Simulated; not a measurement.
# The valence band of EuO as photoemission sees it, part 3 of 3

Wanted: projected DOS of EuO, weighted into photoemission and X-ray emission spectra, at several levels of theory.

unnamed code; DFT, PBE, plane-wave PAW, default files, scalar-relativistic (the session's first sound run).

So far, pressure (GPa): step 2 (self-consistent run, DOS and bands, PBE) -4.10; step 3 (with spin–orbit coupling, PBE spin-orbit) -4.57; step 4 (with a Hubbard U, PBE+U) 1.71.

### 5. With LDA

This step: DFT, LDA, plane-wave PAW, default files, scalar-relativistic (unnamed code).

The run is repeated with LDA on the same cell, to see how much the levels hang on the functional.

File input.yaml:

```yaml
crystal:
  lattice:
    - [0.0, 2.57195, 2.57195]
    - [2.57195, 0.0, 2.57195]
    - [2.57195, 2.57195, 0.0]
  atoms:
    - { symbol: Eu, position: [0.0, 0.0, 0.0], spin: 7.0 }
    - { symbol: O, position: [0.5, 0.5, 0.5] }
magnetization:
  spin_polarized: true
kpoints:
  mp_grid: { grid: [10, 10, 10] }
  band_path:
    path:
      - [[0.0, 0.0, 0.0], [0.5, 0.0, 0.5], [0.625, 0.25, 0.625]]
      - [[0.375, 0.375, 0.75], [0.0, 0.0, 0.0], [0.5, 0.5, 0.5], [0.5, 0.25, 0.75], [0.5, 0.0, 0.5]]
    npoints: 15
scf:
  occupations: { method: fermi_dirac, width: 0.02 }
  n_extra_bands: 8
hamiltonian:
  xc: lda
  pseudopotentials: { kind: paw }
output:
  forces: true
  stress: true
  dos:
    projected: true
    de: 0.05
    e_range: [-36, 12]
    nscf_kmesh: { grid: [16, 16, 16] }
  fatbands: true
```

Command:

```
> dft run input.yaml --threads 2 --pin off --max-ram 4096MiB --backend cpu --events-out ev --progress --plain --runs-dir out
```

Numbers of over 12 decimals in the logs are rounded to 6 here.

The program printed:

```text
[...]
Crystal: 2 atoms, lattice volume = 34.027 Å³
Basis set: ecut = 420 eV, 645 PW (Γ)
Bands: 20, of which v1, the nominal top of the filled ones, is band 12 counted from 1 (11 counted from 0)
Symmetry: 48 space group operations
[...]
k-points: 47 of 1000
[...]
Starting moments: Σ|m| = 7 μB on 1 of 2 sites
[...]
SCF iter   1: F=—  HF=-9124.837199 eV  |F-HF|=—  |Δ(HF+E_count)|=         —  Δρ=6.08e-2 (↑6.05e-2 ↓6.08e-2)  dr2=4.99e0  dr2_m=2.45e-1  M=6.799 μB ∫|m|=6.868 μB  β_m=0.30  ethr=3.10e-3  ⟨swp⟩=5.9  Hψ=7797  notcnv=0
[...]
SCF iter  12: F=-9124.211947 eV  HF=-9124.211947 eV  |F-HF|=5.42e-10  |Δ(HF+E_count)|=   3.12e-8  Δρ=2.34e-6 (↑2.34e-6 ↓1.23e-6)  dr2=1.70e-9  dr2_m=5.33e-10  M=6.933 μB ∫|m|=7.097 μB  ethr=1.27e-10  ⟨swp⟩=7.9  Hψ=8320  notcnv=0
SCF 1 converged in 12 iterations: F = -9124.211947 eV  dr2 = 1.70e-9
[...]
SCF converged after 12 iterations
Magnetization: 6.9333 μB (14.9667 up, 8.0333 down)
Absolute magnetization: 7.0972 μB (∫|ρ↑−ρ↓|, with the PAW one-centre terms)
[...]
Per-site moments (μB) at R_I (Å): [(6.593699, 1.060929), (-0.063685, 1.060929)]
Free energy (F): -9124.211947 eV
[...]
Internal energy: -9124.210079 eV  (E = F + TS)
E sigma→0 (E₀):  -9124.211013 eV
Entropy (-TS):   -0.001868 eV (-0.934 meV/atom)
Fermi energy:    13.630213 eV
[...]
--- Stress (GPa, compression-positive) ---
      -12.976812       0.000000      -0.000000
        0.000000     -12.976812       0.000000
        0.000000       0.000000     -12.976812
  P = ⅓ Tr σ = -12.9768 GPa (-129.768 kbar)
--- Band table (eV; the first three rows and the last of 94) ---
  k-point 0 ↑: bands = [... 8 lower, 13.0086, 13.3307, 13.4213, 13.4213, 13.4213, 13.7067, 13.7067, 13.7067, ... 4 higher]
  k-point 1 ↑: bands = [... 8 lower, 12.9976, 13.3811, 13.3811, 13.4221, 13.5453, 13.6417, 13.6417, 13.9220, ... 4 higher]
  k-point 2 ↑: bands = [... 8 lower, 12.9883, 13.3011, 13.3011, 13.4242, 13.4678, 13.5241, 13.5241, 15.0503, ... 4 higher]
  k-point 46 ↓: bands = [... 8 lower, 14.9783, 16.4977, 17.6226, 17.6669, 17.7477, 17.8432, 17.8709, 18.1497, ... 4 higher]
```

Wall time 14 s (2 threads of Arm Neoverse N1, shared host); peak memory 0.36 GiB.

This step gave:

```yaml
free_energy: -9124.2119 eV
energy_at_zero_smearing: -9124.2110 eV
smearing_term_ts: 0.001868 eV
fermi_energy: 13.63 eV
magnetization: 6.933 μB
absolute_magnetization: 7.097 μB
site_moments: 6.594, -0.06369 μB
pressure: -12.98 GPa
share_of_occupied_states_in_no_projected_shell: 0.0015 of the occupied states in the window
dos_at_the_fermi_level: 1.385 states/eV/cell
```

The electronic bands at the labelled points (eV, zero at the Fermi level; # counts the bands kept):

| point | up #8 | up #9 | up #10 | up #11 | down #4 | down #5 | down #6 | down #7 |
| --- | --- | --- | --- | --- | --- | --- | --- | --- |
| Γ | -0.21 | 0.08 | 0.08 | 0.08 | 0.41 | 2.60 | 2.60 | 2.60 |
| X | -0.34 | -0.27 | -0.02 | -0.02 | -0.44 | 3.87 | 3.97 | 4.09 |
| U | -0.32 | -0.27 | -0.15 | 0.78 | 1.01 | 3.45 | 3.89 | 4.01 |
| jump to K | -0.32 | -0.27 | -0.15 | 0.78 | 1.01 | 3.45 | 3.89 | 4.01 |
| Γ | -0.21 | 0.08 | 0.08 | 0.08 | 0.41 | 2.60 | 2.60 | 2.60 |
| L | -0.26 | -0.25 | -0.20 | 2.31 | 2.90 | 3.40 | 3.85 | 3.85 |
| W | -0.27 | -0.26 | -0.24 | 1.94 | 2.12 | 2.12 | 4.01 | 4.01 |
| X | -0.34 | -0.27 | -0.02 | -0.02 | -0.44 | 3.87 | 3.97 | 4.09 |

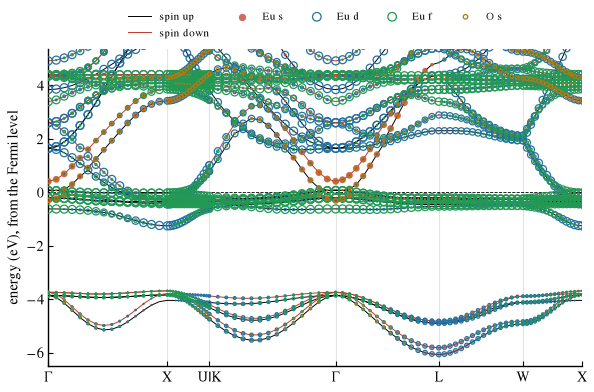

Electronic bands along the path; the two colours are the two spins; dots are coloured as in the legend, and their area grows with the weight.

Maxima picked by a test of local sharpness, so broad peaks and shoulders can be missing; peaks within 0.45 eV of a curve's cut are left out. Valence peaks, by row:

| photon energy (eV) | binding energy (eV) | height (% of the maximum within 13 eV) | main shell | its share (%) |
| --- | --- | --- | --- | --- |
| 21.2 | 4.2 | 100 | O 2p | 88.16 |
| 21.2 | 0.3 | 44.62 | Eu 4f | 85.03 |
| 60 | 19.9 | 5.699 | Eu 5p | 69.8 |
| 60 | 17.65 | 6.779 | Eu 5p | 54.76 |
| 60 | 4.15 | 39.24 | O 2p | 95.88 |
| 60 | 0.3 | 100 | Eu 4f | 98.6 |
| 250 | 0.3 | 100 | Eu 4f | 99.9 |
| 1487 | 19.95 | 10.73 | Eu 5p | 90.5 |
| 1487 | 17.7 | 10.93 | Eu 5p | 83.3 |
| 1487 | 0.3 | 100 | Eu 4f | 99.59 |
| 5950 | 19.95 | 158.7 | Eu 5p | 96.59 |
| 5950 | 17.75 | 153.3 | Eu 5p | 94.12 |
| 5950 | 4.6 | 8.119 | Eu 5d | 68.35 |
| 5950 | 0.3 | 100 | Eu 4f | 97.58 |

Spectra as before, but with a recipe of its own (widths, and in some runs the light), which changes peak heights and what is resolved: Gaussian 0.2 eV, Lorentzian 0.05 eV plus 0.05 times the binding energy, linear light, analyser at 30°, Fermi edge at 300 K; some photon energies differ too.

The two runs compared:

```csv
quantity,this run,base run,difference
DOS at the Fermi level (states/eV/cell),1.3849,1.0612,0.324
```

### 6. Another set of PAW files

This step: DFT, PBE, plane-wave PAW, JTH files, scalar-relativistic (unnamed code).

Other PAW files test how much hangs on the potentials.

Edit input.yaml of step 5 so:

```diff
@@ -21,4 +21,4 @@
 hamiltonian:
-  xc: lda
-  pseudopotentials: { kind: paw }
+  xc: pbe
+  pseudopotentials: { kind: paw, source: jth }
 output:
```

The program printed:

```text
Warning: <dir> the checks of this Eu dataset prove no rule for summing its radial tables, as where they were carried onto another mesh than they were made on, and Gregory's rule is taken, under which a leading mesh point left out moves its sums only by what lay on the interval it spanned. That does not make them correct, and they differ from Quantum ESPRESSO's on this file; a re-export a fraction of a mesh step off can move them. hamiltonian.pseudopotentials.radial_quadrature: simpson_from_first_knot sums it by `pw.x`'s rule; on a PAW file no value gives `pw.x`'s numbers. What more to know: hamiltonian.pseudopotentials.radial_quadrature, in the input reference
Warning: <dir> the checks of this O dataset prove no rule for summing its radial tables, as where they were carried onto another mesh than they were made on, and Gregory's rule is taken, under which a leading mesh point left out moves its sums only by what lay on the interval it spanned. That does not make them correct, and they differ from Quantum ESPRESSO's on this file; a re-export a fraction of a mesh step off can move them. hamiltonian.pseudopotentials.radial_quadrature: simpson_from_first_knot sums it by `pw.x`'s rule; on a PAW file no value gives `pw.x`'s numbers. What more to know: hamiltonian.pseudopotentials.radial_quadrature, in the input reference
[...]
Crystal: 2 atoms, lattice volume = 34.027 Å³
Basis set: ecut = 1380 eV, 3839 PW (Γ), exchange–correlation on 90×90×90 points (8 copies of the dense FFT grid, shifted against one another)
Bands: 20, of which v1, the nominal top of the filled ones, is band 12 counted from 1 (11 counted from 0)
Symmetry: 48 space group operations
[...]
k-points: 47 of 1000
[...]
Starting moments: Σ|m| = 7 μB on 1 of 2 sites
[...]
SCF iter   1: F=—  HF=-9312.252508 eV  |F-HF|=—  |Δ(HF+E_count)|=         —  Δρ=7.51e-2 (↑5.83e-2 ↓7.51e-2)  dr2=6.08e0  dr2_m=1.10e-1  M=6.747 μB ∫|m|=6.814 μB  β_m=0.30  ethr=3.10e-3  ⟨swp⟩=7.4  Hψ=10764  notcnv=0
[...]
SCF iter  14: F=-9312.481407 eV  HF=-9312.481407 eV  |F-HF|=3.57e-8  |Δ(HF+E_count)|=   4.52e-8  Δρ=6.49e-6 (↑6.49e-6 ↓1.16e-6)  dr2=2.02e-8  dr2_m=3.26e-9  M=6.943 μB ∫|m|=7.144 μB  ethr=7.09e-11  ⟨swp⟩=6.2  Hψ=7357  notcnv=0
SCF 1 converged in 14 iterations: F = -9312.481407 eV  dr2 = 2.02e-8
[...]
SCF converged after 14 iterations
Magnetization: 6.9433 μB (14.9716 up, 8.0284 down)
Absolute magnetization: 7.1442 μB (∫|ρ↑−ρ↓|, with the PAW one-centre terms)
[...]
Per-site moments (μB) at R_I (Å): [(6.546358, 1.060929), (-0.082738, 1.060929)]
Free energy (F): -9312.481407 eV
[...]
Internal energy: -9312.479345 eV  (E = F + TS)
E sigma→0 (E₀):  -9312.480376 eV
Entropy (-TS):   -0.002062 eV (-1.031 meV/atom)
Fermi energy:    14.764286 eV
[...]
--- Stress (GPa, compression-positive) ---
       -4.179456      -0.000000       0.000000
       -0.000000      -4.179456       0.000000
        0.000000      -0.000000      -4.179456
  P = ⅓ Tr σ = -4.1795 GPa (-41.795 kbar)
--- Band table (eV; the first three rows and the last of 94) ---
  k-point 0 ↑: bands = [... 8 lower, 14.1131, 14.2569, 14.5378, 14.5378, 14.5378, 14.8476, 14.8476, 14.8476, ... 4 higher]
  k-point 1 ↑: bands = [... 8 lower, 14.0969, 14.4939, 14.4939, 14.5386, 14.6172, 14.7792, 14.7792, 14.9205, ... 4 higher]
  k-point 2 ↑: bands = [... 8 lower, 14.0794, 14.4088, 14.4088, 14.5409, 14.5959, 14.6579, 14.6579, 16.0013, ... 4 higher]
  k-point 46 ↓: bands = [... 8 lower, 16.2052, 17.7370, 18.9424, 18.9886, 19.0705, 19.1724, 19.1918, 19.4822, ... 4 higher]
```

Elapsed: 66 s, on 2 threads; peak memory 0.76 GiB.

This step gave:

- free energy: -9312.4814 eV
- energy at zero smearing: -9312.4804 eV
- smearing term TS: 0.002062 eV
- Fermi energy: 14.76 eV
- magnetization: 6.943 μB
- absolute magnetization: 7.144 μB
- site moments: 6.546, -0.08274 μB
- pressure: -4.179 GPa
- share of occupied states in no projected shell: 0.0011 of the occupied states in the window
- DOS at the Fermi level: 1.330 states/eV/cell

Electronic bands along the path, in eV, zero at the Fermi level; # counts the bands kept:

```csv
point,up #8,up #9,up #10,up #11,down #4,down #5,down #6,down #7
Γ,-0.23,0.08,0.08,0.08,0.58,2.61,2.61,2.61
X,-0.36,-0.27,-0.03,-0.03,-0.33,4.04,4.15,4.23
U,-0.34,-0.27,-0.16,0.66,1.10,3.59,4.06,4.20
jump to K,-0.34,-0.27,-0.16,0.66,1.10,3.59,4.06,4.20
Γ,-0.23,0.08,0.08,0.08,0.58,2.61,2.61,2.61
L,-0.26,-0.25,-0.22,2.11,2.94,3.57,4.02,4.02
W,-0.27,-0.27,-0.26,1.78,2.21,2.21,4.20,4.20
X,-0.36,-0.27,-0.03,-0.03,-0.33,4.04,4.15,4.23
```

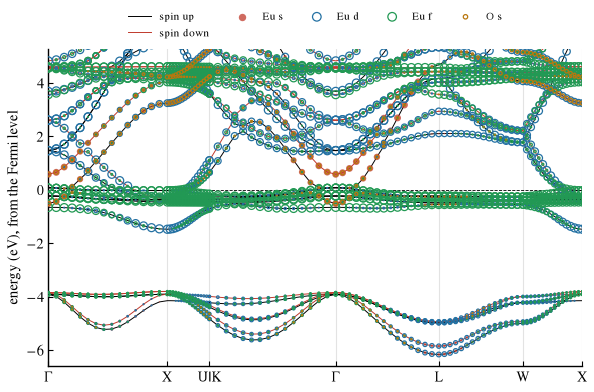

Electronic bands along the path; the two colours are the two spins; dots are coloured as in the legend, and their area grows with the weight.

Simulated valence spectra by photon energy, shown to 13 eV, since a deeper line would dwarf them at some energies; the 100 % can be that line's tail at the edge; this run's widths, added to any smearing of the DOS itself: Gaussian 0.35 eV, Lorentzian 0.1 eV. The intensity by binding energy, zero at the Fermi level; values in % of the maximum within 13 eV:

```
binding energy (eV)  21.2 eV  150 eV  250 eV  1486.7 eV  8047.8 eV
                  0     10.1    34.4    34.3       34.4       34.9
                  2    0.512   0.418   0.410      0.418      0.543
                  4     69.4    4.79    3.03       2.72       7.09
                  6     6.19   0.315   0.196      0.302       1.85
                  8    0.209  0.0296  0.0249     0.0311      0.182
                 10   0.0797  0.0166  0.0147     0.0229      0.220
                 12        -  0.0121  0.0110     0.0247      0.348
```

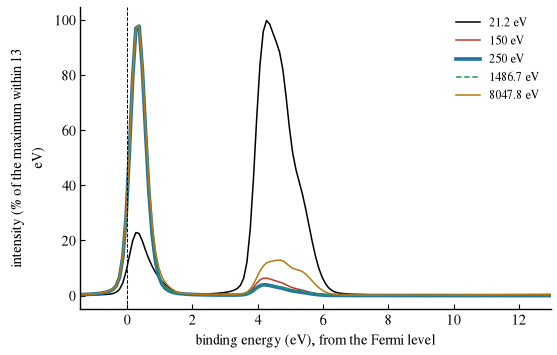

Intensity, plotted against binding energy.

Spectra as before, but with a recipe of its own (widths, and in some runs the light), which changes peak heights and what is resolved: Gaussian 0.35 eV, Lorentzian 0.1 eV plus 0 times the binding energy, unpolarised light, analyser at 45°, Fermi edge at 300 K; some photon energies differ too.

Side by side:

| quantity | this run | base run | difference |
| --- | --- | --- | --- |
| DOS at the Fermi level (states/eV/cell) | 1.3297 | 1.0612 | 0.269 |

### 7. Other settings: hamiltonian.hubbard

This step: DFT, PBE, plane-wave PAW, default files, scalar-relativistic; changed: hamiltonian.hubbard = {"sites": [{"species": "Eu", "l": "f", "u_eff": 5.0}], "double_counting": "fll"} (unnamed code).

Some settings are changed to see whether the read-outs move.

input.yaml, the sections that differ from step 6:

```yaml
kpoints:
  mp_grid: { grid: [10, 10, 10] }
hamiltonian:
  xc: pbe
  pseudopotentials: { kind: paw }
  hubbard: { sites: [{ species: Eu, l: f, u_eff: 5.0 }], double_counting: fll }
output:
  forces: true
  stress: true
  dos:
    projected: true
    de: 0.05
    e_range: [-36, 12]
    nscf_kmesh: { grid: [16, 16, 16] }
# crystal, magnetization, scf: as in step 6
```

The program printed:

```text
[...]
Crystal: 2 atoms, lattice volume = 34.027 Å³
Basis set: ecut = 420 eV, 645 PW (Γ), exchange–correlation on 50×50×50 points (8 copies of the dense FFT grid, shifted against one another)
Bands: 22, of which v1, the nominal top of the filled ones, is band 12 counted from 1 (11 counted from 0)
Symmetry: 48 space group operations
[...]
k-points: 47 of 1000
[...]
SCF iter   1: F=—  HF=-9336.351090 eV  |F-HF|=—  |Δ(HF+E_count)|=         —  Δρ=7.49e-2 (↑7.49e-2 ↓7.13e-2)  dr2=6.17e0  dr2_m=4.05e-1  M=6.960 μB ∫|m|=7.014 μB  β_m=0.30  ethr=3.10e-3  ⟨swp⟩=6.0  Hψ=8825  notcnv=0
[...]
SCF iter   8: F=—  HF=-9336.595582 eV  |F-HF|=—  |Δ(HF+E_count)|=   4.71e-4  Δρ=3.39e-4 (↑3.39e-4 ↓3.15e-5)  dr2=3.41e-5  dr2_m=9.43e-6  M=7.000 μB ∫|m|=7.197 μB  β_m=0.93  ethr=1.21e-6  ⟨swp⟩=2.0  Hψ=3914  notcnv=0
Bands: 20, of which v1, the nominal top of the filled ones, is band 12 counted from 1 (11 counted from 0)
[...]
SCF iter   7: F=-9336.595658 eV  HF=-9336.595658 eV  |F-HF|=2.15e-9  |Δ(HF+E_count)|=   1.68e-7  Δρ=3.55e-6 (↑3.55e-6 ↓2.29e-6)  dr2=5.99e-9  dr2_m=1.39e-9  M=7.000 μB ∫|m|=7.198 μB  ethr=4.35e-10  ⟨swp⟩=3.6  Hψ=6927  notcnv=0
SCF 1 converged in 7 iterations: F = -9336.595658 eV  dr2 = 5.99e-9
[...]
SCF converged after 15 iterations (8 of them in the search for the orbital order of the open f shells)
Magnetization: 7.0000 μB (15.0000 up, 8.0000 down)
Absolute magnetization: 7.1984 μB (∫|ρ↑−ρ↓|, with the PAW one-centre terms)
[...]
Per-site moments (μB) at R_I (Å): [(6.742373, 1.060929), (-0.085709, 1.060929)]
Free energy (F): -9336.595658 eV
[...]
Internal energy: -9336.595539 eV  (E = F + TS)
E sigma→0 (E₀):  -9336.595598 eV
Entropy (-TS):   -0.000119 eV (-0.060 meV/atom)
Fermi energy:    12.953978 eV
[...]
--- Stress (GPa, compression-positive) ---
        1.011775      -0.000000      -0.000000
       -0.000000       1.011775       0.000000
       -0.000000      -0.000000       1.011775
  P = ⅓ Tr σ = 1.0118 GPa (10.118 kbar)
--- Band table (eV; the first three rows and the last of 94) ---
  k-point 0 ↑: bands = [... 8 lower, 11.8432, 12.3036, 12.3036, 12.3036, 12.9558, 12.9558, 12.9558, 13.8734, ... 4 higher]
  k-point 1 ↑: bands = [... 8 lower, 11.8549, 12.2688, 12.2688, 12.3045, 12.7863, 12.8463, 12.8463, 14.4142, ... 4 higher]
  k-point 2 ↑: bands = [... 8 lower, 11.8899, 12.1899, 12.1899, 12.3070, 12.5530, 12.6215, 12.6215, 15.5911, ... 4 higher]
  k-point 46 ↓: bands = [... 8 lower, 15.7765, 17.6248, 19.4467, 21.5906, 21.5950, 21.6569, 21.9145, 21.9491, ... 4 higher]
Occupation matrices written to <dir>
```

Run time: 19 s. Hardware: 2 threads; peak memory 0.41 GiB.

This step gave:

```yaml
free_energy: -9336.5957 eV
energy_at_zero_smearing: -9336.5956 eV
fermi_energy: 12.95 eV
magnetization: 7.000 μB
absolute_magnetization: 7.198 μB
site_moments: 6.742, -0.08571 μB
pressure: 1.012 GPa
share_of_occupied_states_in_no_projected_shell: 0.0013 of the occupied states in the window
dos_at_the_fermi_level: 0.0284 states/eV/cell
```

The two runs compared:

```
                               quantity  this run  base run  difference
DOS at the Fermi level (states/eV/cell)    0.0284    1.0612       -1.03
```

### 8. What came out

- least gap on the mesh and the path: under 0.05 eV or none
- strongest listed peak within 13 eV of the zero, at 1486.7 eV: 0.3 eV binding, mostly Eu 4f
- strongest listed peak within 13 eV of the zero, at 21.2 eV: 4.2 eV binding, mostly O 2p
- Eu 4f centre of the filled part: -0.47 eV (6.8 states an atom)
- PBE (15 s on 2 threads): no clear gap, highest Al Kα peak within 13 eV at 0.3 eV (Eu 4f)
- spin–orbit (2.8 min on 2 threads): no clear gap, highest Al Kα peak within 13 eV at 0.3 eV (Eu 4f)
- +U (22 s on 2 threads): gap 0.29 eV, highest Al Kα peak within 13 eV at 1.0 eV (Eu 4f)
- LDA (14 s on 2 threads): no clear gap, highest Al Kα peak within 13 eV at 0.3 eV (Eu 4f)
- another set of paw files (66 s on 2 threads): no clear gap, highest Al Kα peak within 13 eV at 0.3 eV (Eu 4f)
- other settings (19 s on 2 threads): no clear gap, highest Al Kα peak within 13 eV at 0.8 eV (Eu 4f)

**Reading.** EuO is without a gap at the base level, and its valence spectrum changes with photon energy as the shells' cross sections do. At 21.2 eV the valence spectrum has its highest listed peaks within 10.8 eV at 0.3 eV (Eu 4f) and 4.2 eV (O 2p). At 1486.7 eV the valence spectrum has its highest listed peak within 13 eV at 0.3 eV (Eu 4f). The shell named is the one with most of the intensity, cross sections included, not always the one with most states there. At 21.2 eV the area is led by O 2p (74 %), at 8047.8 eV by Eu 5p (90 %), a shell that the model's window at 21.2 eV leaves out. These are Kohn–Sham levels; self-energy shifts and satellites are missing. Each run has its own recipe for the spectra (widths, photon energies, in some runs the light), so peak heights and places can differ between runs for that reason too. The state is magnetic, reached from one typed start; no other magnetic start was tried. Band theory can't give the multiplets or the screened and unscreened peaks that open f shells show in photoemission, so the f part is a rough guide.

[Logs are printed without paths, hosts, clocks, repeated set-up lines and the standing remarks that a program may print on its own settings, such as how far it seeks lower states.]

[Hosts, paths, dates, database ids (printed as entryN), source tags and the programs' standing remarks are cut or masked in the printed files.]

[Maps of the electrostatic potential energy from the unnamed code leave out the sawtooth potential of an applied field or a dipole correction, so their vacuum need not be flat; work functions include it.]

[Peak lists hold at most the 14 tallest peaks of each spectrum; further lines can be left out.]
